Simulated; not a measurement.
Run report: Fe$_{2}$B, single-point calculation (part 1 of 2)

The run: single-point calculation of Fe$_{2}$B (I4/mcm, 6 atoms in the cell). Method and program: DFT PBE, spin-orbit coupling, plane waves, PAW.

The structure derives from an entry of the Crystallography Open Database. Figures and captions count atoms from 1; the log counts them from 0 in places.

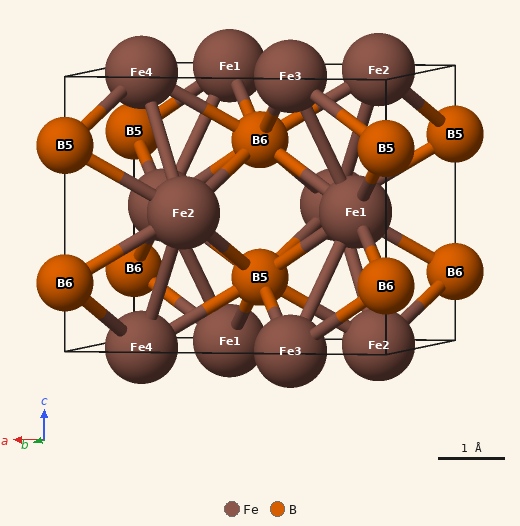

*The structure as given in the input (ball-and-stick view of the cell 2 times as large as that of the calculation, set on its symmetry axes, seen at an oblique angle; atoms are numbered from 1 in the order of the input).*

**Input**
```yaml
crystal:
  lattice:
    - [-2.5244296703, 2.5244296703, 2.1159236343]
    - [2.5244296703, -2.5244296703, 2.1159236343]
    - [2.5244296703, 2.5244296703, -2.1159236343]
  atoms:
    - { symbol: Fe, position: [0.1666557063, 0.6666557063, 0.8333114125], spin: 2.5, spin_axis: [0.70710678, 0.70710678, 0.0] }
    - { symbol: Fe, position: [0.3333442937, 0.1666557063, 0.5], spin: 2.5, spin_axis: [0.70710678, 0.70710678, 0.0] }
    - { symbol: Fe, position: [0.8333442937, 0.3333442937, 0.1666885875], spin: 2.5, spin_axis: [0.70710678, 0.70710678, 0.0] }
    - { symbol: Fe, position: [0.6666557063, 0.8333442937, 0.5], spin: 2.5, spin_axis: [0.70710678, 0.70710678, 0.0] }
    - { symbol: B, position: [0.75, 0.75, 0.0] }
    - { symbol: B, position: [0.25, 0.25, 0.0] }
basis:
  ecutwfc: 420
  ecutrho_ratio: 4
kpoints:
  mp_grid: { grid: [12, 12, 12] }
hamiltonian:
  xc: pbe
scf:
  occupations: { method: gaussian, width: 0.05 }
  convergence: { dr2_threshold: 1.0e-10 }
output:
  forces: true
  stress: true
  eigenvalues: true
  populations: true
  hubbard: { sites: [{ species: Fe, l: d }] }
magnetization:
  noncollinear: true
  spin_orbit: true
```

Machine: 4 threads of Intel Xeon @ 2.50GHz (Skylake/Cascade Lake), 32 GiB of memory available, shared host.

Run as:
```bash
dft run input.yaml --threads 4 --pin off --max-ram 10240MiB --backend cpu --events-out ev --progress --plain --runs-dir out
```

**Log**
```
Engine: dft, x86_64-unknown-linux-gnu
Pseudopotentials: kind: paw_fr
Pseudopotential: Fe, paw_fr, valence charge 16, recommended cutoff 420 eV (normal), Fe.paw#standard-fr
Pseudopotential: B, paw_fr, valence charge 3, recommended cutoff 420 eV (normal), B.paw#standard-fr
Functional definition: PBE
  parameter kappa = 0.804
  parameter beta = 0.06672455060314922
  exchange = pbe_x(kappa = kappa, mu = beta*pi^2/3)
  correlation = pbe_c(beta = beta)
Crystal: 6 atoms, lattice volume = 53.937 Å³
Basis set: ecut = 420 eV, 1019 PW (Γ), exchange–correlation on 60×60×60 points (8 copies of the dense FFT grid, shifted against one another)
Bands: 84, of which v1, the nominal top of the filled ones, is band 70 counted from 1 (69 counted from 0)
Symmetry: 4 space group operations + 4 with time reversal
Magnetic group: BNS 69.524 (UNI 622), of the structure as read, at distance tolerance 3.8e-5 Å
k-points: 280 of 1728 (time reversal used)
Projection manifold: j_resolved (fully-relativistic pseudo-atomic orbitals)
Non-local potential: Fe, projectors of the file, l = 0: 3, l = 1: 4, l = 2: 6, l = 3: 2
Non-local potential: B, projectors of the file, l = 0: 2, l = 1: 4, l = 2: 2
PAW form: soft (Blöchl's): semilocal exchange-correlation on the pseudo side does not see the compensation charge
PAW one-centre angular grid: Fe, 590 points (default); XC on 64 Gauss nodes
PAW one-centre angular grid: B, 110 points (default); XC on 64 Gauss nodes
Initial density: superposition of atomic densities (chi_scale 0.1, normalization cell)
Starting moments: Σ|m| = 10 μB on 4 of 6 sites
Initial wavefunctions: pseudopotential atomic-orbital guess
Functional: x = pbe(κ = 0.804, μ = 0.2195149727645171), c = pbe(β = 0.06672455060314922)
SCF iter   1: F=—  HF=-18236.975285 eV  |F-HF|=—  |Δ(HF+E_count)|=         —  Δρ=1.12e-1  dr2=5.40e0  dr2_m=5.09e-1  ethr=3.10e-3  |M|=7.89e0 ∫|m|=8.33e0 μB  |m|>n=0.0e0 m-floor=0.0e0 τ_xc=8.9e-15 mc-row=0.0e0  β_m=0.30  ⟨swp⟩=5.8  Hψ=102715  notcnv=0  defer=33
preconditioner: auto → Kerker (q_TF=auto, 2.849 Å⁻¹)  [metal: Δε(μ)=0.002 eV  Ē_g=5.362 eV  σ=0.050 eV  W_gap=0.02  n_scr=16 (ndim 8)  ℏωp=31.2 eV  f_vac=0.000  D(μ)=4.47/eV (n_scr^D=46)]
spin=Noncollinear: Kerker preconditioning applied to the charge; magnetization (m_x, m_y, m_z) channels mix plain (no charge-response kernel on spin).
SCF iter   2: F=—  HF=-18236.410901 eV  |F-HF|=—  |Δ(HF+E_count)|=   5.64e-1  Δρ=3.84e-2  dr2=7.05e-1  dr2_m=2.22e-1  ethr=3.10e-3  |M|=7.81e0 ∫|m|=8.36e0 μB  |m|>n=0.0e0 m-floor=0.0e0 τ_xc=1.2e-3 mc-row=0.0e0  β_m=0.30  ⟨swp⟩=2.8  Hψ=37713  notcnv=0  defer=1447
SCF iter   3: F=—  HF=-18236.329419 eV  |F-HF|=—  |Δ(HF+E_count)|=   8.15e-2  Δρ=2.28e-2  dr2=9.79e-2  dr2_m=1.28e-1  ethr=1.01e-3  |M|=7.70e0 ∫|m|=8.33e0 μB  |m|>n=0.0e0 m-floor=0.0e0 τ_xc=1.8e-3 mc-row=0.0e0  β_m=0.30  ⟨swp⟩=2.0  Hψ=33810  notcnv=0  defer=1447
SCF iter   4: F=—  HF=-18236.346594 eV  |F-HF|=—  |Δ(HF+E_count)|=   1.72e-2  Δρ=1.88e-2  dr2=1.42e-2  dr2_m=8.72e-2  ethr=1.40e-4  |M|=7.58e0 ∫|m|=8.27e0 μB  |m|>n=0.0e0 m-floor=0.0e0 τ_xc=2.3e-3 mc-row=0.0e0  β_m=0.30  ⟨swp⟩=3.1  Hψ=47922  notcnv=0  defer=1432
SCF iter   5: F=—  HF=-18236.396983 eV  |F-HF|=—  |Δ(HF+E_count)|=   5.04e-2  Δρ=1.44e-2  dr2=1.25e-2  dr2_m=5.13e-2  ethr=2.03e-5  |M|=7.53e0 ∫|m|=8.26e0 μB  |m|>n=0.0e0 m-floor=0.0e0 τ_xc=2.6e-3 mc-row=0.0e0  β_m=0.30  ⟨swp⟩=2.0  Hψ=33505  notcnv=0  defer=1425
SCF iter   6: F=—  HF=-18236.419940 eV  |F-HF|=—  |Δ(HF+E_count)|=   2.30e-2  Δρ=1.10e-2  dr2=4.78e-3  dr2_m=3.00e-2  ethr=1.78e-5  |M|=7.49e0 ∫|m|=8.25e0 μB  |m|>n=0.0e0 m-floor=0.0e0 τ_xc=2.8e-3 mc-row=0.0e0  β_m=0.30  ⟨swp⟩=2.0  Hψ=31265  notcnv=0  defer=1425
SCF iter   7: F=—  HF=-18236.431226 eV  |F-HF|=—  |Δ(HF+E_count)|=   1.13e-2  Δρ=8.45e-3  dr2=3.33e-4  dr2_m=1.76e-2  ethr=6.83e-6  |M|=7.46e0 ∫|m|=8.24e0 μB  |m|>n=0.0e0 m-floor=0.0e0 τ_xc=3.0e-3 mc-row=0.0e0  β_m=0.30  ⟨swp⟩=2.0  Hψ=31781  notcnv=0  defer=1425
Mixer restart at iter 7: flushing history
spin-set hold released at iteration 7 (site moments contracting): the magnetisation degrees of freedom join the quasi-Newton model from the next iteration; the mixer history was flushed
SCF iter   8: F=—  HF=-18236.438724 eV  |F-HF|=—  |Δ(HF+E_count)|=   7.50e-3  Δρ=6.60e-3  dr2=1.87e-4  dr2_m=1.08e-2  ethr=4.76e-7  |M|=7.43e0 ∫|m|=8.24e0 μB  |m|>n=0.0e0 m-floor=0.0e0 τ_xc=3.2e-3 mc-row=0.0e0  β_m=0.65  ⟨swp⟩=2.0  Hψ=41735  notcnv=0  defer=1425
SCF iter   9: F=—  HF=-18236.448510 eV  |F-HF|=—  |Δ(HF+E_count)|=   9.79e-3  Δρ=1.71e-3  dr2=1.52e-3  dr2_m=1.49e-4  ethr=2.67e-7  |M|=7.34e0 ∫|m|=8.20e0 μB  |m|>n=0.0e0 m-floor=0.0e0 τ_xc=3.8e-3 mc-row=0.0e0  β_m=0.78  ⟨swp⟩=3.1  Hψ=52712  notcnv=0  defer=1425
SCF iter  10: F=—  HF=-18236.448935 eV  |F-HF|=—  |Δ(HF+E_count)|=   4.25e-4  Δρ=3.97e-3  dr2=8.79e-3  dr2_m=9.54e-5  ethr=2.67e-7  |M|=7.34e0 ∫|m|=8.20e0 μB  |m|>n=0.0e0 m-floor=0.0e0 τ_xc=4.0e-3 mc-row=0.0e0  β_m=0.60  ⟨swp⟩=2.2  Hψ=48842  notcnv=0  defer=1378  recentre
SCF iter  11: F=—  HF=-18236.448482 eV  |F-HF|=—  |Δ(HF+E_count)|=   4.53e-4  Δρ=6.12e-4  dr2=1.62e-4  dr2_m=1.17e-5  ethr=2.67e-7  |M|=7.33e0 ∫|m|=8.19e0 μB  |m|>n=0.0e0 m-floor=0.0e0 τ_xc=4.1e-3 mc-row=0.0e0  β_m=0.51  ⟨swp⟩=2.0  Hψ=43431  notcnv=0  defer=1378
SCF iter  12: F=—  HF=-18236.448469 eV  |F-HF|=—  |Δ(HF+E_count)|=   1.28e-5  Δρ=1.93e-4  dr2=4.82e-7  dr2_m=9.17e-6  ethr=2.31e-7  |M|=7.33e0 ∫|m|=8.19e0 μB  |m|>n=0.0e0 m-floor=0.0e0 τ_xc=4.1e-3 mc-row=0.0e0  β_m=0.76  ⟨swp⟩=2.0  Hψ=31498  notcnv=0  defer=1378
SCF iter  13: F=—  HF=-18236.448483 eV  |F-HF|=—  |Δ(HF+E_count)|=   1.39e-5  Δρ=1.61e-4  dr2=9.93e-6  dr2_m=1.15e-6  ethr=6.89e-10  |M|=7.33e0 ∫|m|=8.18e0 μB  |m|>n=0.0e0 m-floor=0.0e0 τ_xc=4.1e-3 mc-row=0.0e0  β_m=0.88  ⟨swp⟩=3.0  Hψ=50693  notcnv=0  defer=1380
SCF iter  14: F=—  HF=-18236.448484 eV  |F-HF|=—  |Δ(HF+E_count)|=   4.72e-7  Δρ=2.78e-5  dr2=2.69e-7  dr2_m=2.05e-8  ethr=6.89e-10  |M|=7.32e0 ∫|m|=8.18e0 μB  |m|>n=0.0e0 m-floor=0.0e0 τ_xc=4.1e-3 mc-row=0.0e0  β_m=0.94  ⟨swp⟩=3.0  Hψ=46112  notcnv=0  defer=1380
SCF iter  15: F=—  HF=-18236.448484 eV  |F-HF|=—  |Δ(HF+E_count)|=   1.09e-7  Δρ=1.97e-5  dr2=1.50e-7  dr2_m=1.07e-8  ethr=3.84e-10  |M|=7.32e0 ∫|m|=8.18e0 μB  |m|>n=0.0e0 m-floor=0.0e0 τ_xc=4.1e-3 mc-row=0.0e0  β_m=0.97  ⟨swp⟩=2.4  Hψ=34495  notcnv=0  defer=1380
SCF iter  16: F=—  HF=-18236.448484 eV  |F-HF|=—  |Δ(HF+E_count)|=   1.72e-8  Δρ=1.94e-6  dr2=1.23e-9  dr2_m=1.51e-10  ethr=2.14e-10  |M|=7.32e0 ∫|m|=8.18e0 μB  |m|>n=0.0e0 m-floor=0.0e0 τ_xc=4.1e-3 mc-row=0.0e0  β_m=0.96  ⟨swp⟩=2.0  Hψ=31855  notcnv=0  defer=1380
SCF iter  17: F=—  HF=-18236.448484 eV  |F-HF|=—  |Δ(HF+E_count)|=  3.97e-10  Δρ=1.23e-6  dr2=7.67e-10  dr2_m=2.17e-11  ethr=1.75e-12  |M|=7.32e0 ∫|m|=8.18e0 μB  |m|>n=0.0e0 m-floor=0.0e0 τ_xc=4.1e-3 mc-row=0.0e0  β_m=0.98  ⟨swp⟩=2.0  Hψ=35957  notcnv=0  defer=1380
SCF iter  18: F=—  HF=-18236.448484 eV  |F-HF|=—  |Δ(HF+E_count)|=  1.09e-11  Δρ=6.57e-7  dr2=2.39e-10  dr2_m=2.27e-12  ethr=1.10e-12  |M|=7.32e0 ∫|m|=8.18e0 μB  |m|>n=0.0e0 m-floor=0.0e0 τ_xc=4.1e-3 mc-row=0.0e0  β_m=0.86  ⟨swp⟩=2.0  Hψ=30484  notcnv=0  defer=1380
SCF iter  19: F=-18236.448484 eV  HF=-18236.448484 eV  |F-HF|=7.64e-11  |Δ(HF+E_count)|=  7.28e-12  Δρ=3.38e-7  dr2=6.42e-11  dr2_m=3.70e-13  ethr=1.00e-12  |M|=7.32e0 ∫|m|=8.18e0 μB  |m|>n=0.0e0 m-floor=0.0e0 τ_xc=4.1e-3 mc-row=0.0e0  ⟨swp⟩=8.8  Hψ=84433  notcnv=0
SCF 1 converged in 19 iterations: F = -18236.448484 eV  dr2 = 6.42e-11
  greatest PAW one-centre occupation: 1.000 electrons in one spin orbital (limit 2), on the Fe atom at site 2 (counted from 0), in its partial waves of l = 0
```

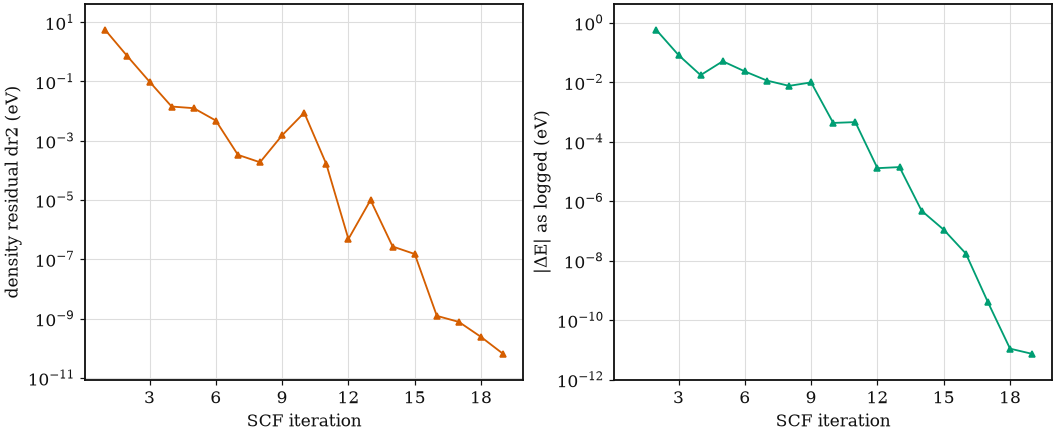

*Convergence of the self-consistent field: density residual dr2 and size of the energy change against the SCF iteration.*

The residual falls unevenly and jumps up by a factor of two or more 3 times on the way down.

```
SCF converged after 19 iterations
Magnetization: |M| = 7.3244 μB,  M = (+5.1791, +5.1791, +0.0000) μB
Absolute magnetization: 8.1799 μB (∫|m|, with the PAW one-centre terms)
  site 0: m = (+1.3259, +1.3259, -0.0000) μB, |m| = 1.8751 μB  (R = 0.89 Å)
  site 1: m = (+1.3262, +1.3262, -0.0000) μB, |m| = 1.8755 μB  (R = 0.89 Å)
  site 2: m = (+1.3259, +1.3259, -0.0000) μB, |m| = 1.8751 μB  (R = 0.89 Å)
  site 3: m = (+1.3262, +1.3262, +0.0000) μB, |m| = 1.8755 μB  (R = 0.89 Å)
  site 4: m = (-0.0838, -0.0838, -0.0000) μB, |m| = 0.1185 μB  (R = 0.87 Å)
  site 5: m = (-0.0838, -0.0838, -0.0000) μB, |m| = 0.1185 μB  (R = 0.87 Å)
Free energy (F): -18236.448484 eV
Harris-Foulkes:  -18236.448484 eV  (|F-HF|=7.64e-11)
Internal energy: -18236.443306 eV  (E = F + TS)
E sigma→0 (E₀):  -18236.445895 eV
Entropy (-TS):   -0.005177 eV (-0.863 meV/atom)
Fermi energy:    18.827807 eV
--- Per-component energies (eV) ---
  E_band       = -784.370338
  E_kinetic    = 1507.358080
  E_local      = -8683.439500  (includes V_loc(G=0)·N_el)
  E_nonlocal   = 885.615078
  E_hartree    = 3692.599408
  E_xc         = -540.703618
  E_vxc        = -690.262299  (∫ρ·V_xc dr)
  E_paw        = -5616.047534  (= ΣΔE_a)
  E_vpaw       = -1188.844400  (= ΣTr[D̂ρ^β])
  E_aug_tail   = 0.003826  (compensation charges beyond the density's cutoff)
  E_ewald      = -9481.829046
  E_smearing   = -0.005177  (= −TS)
  E_closure    = 0.000000  (closes the sum)
  Σ components = -18236.448484   (vs F -18236.448484, Δ=0.00e0)
```

The PBE single point with spin-orbit coupling behind this (6 atoms in its input) took 2.8 min of wall time on 4 threads of Intel Xeon Platinum 8259CL (Skylake/Cascade Lake). The machine was shared, and the program was a development build.
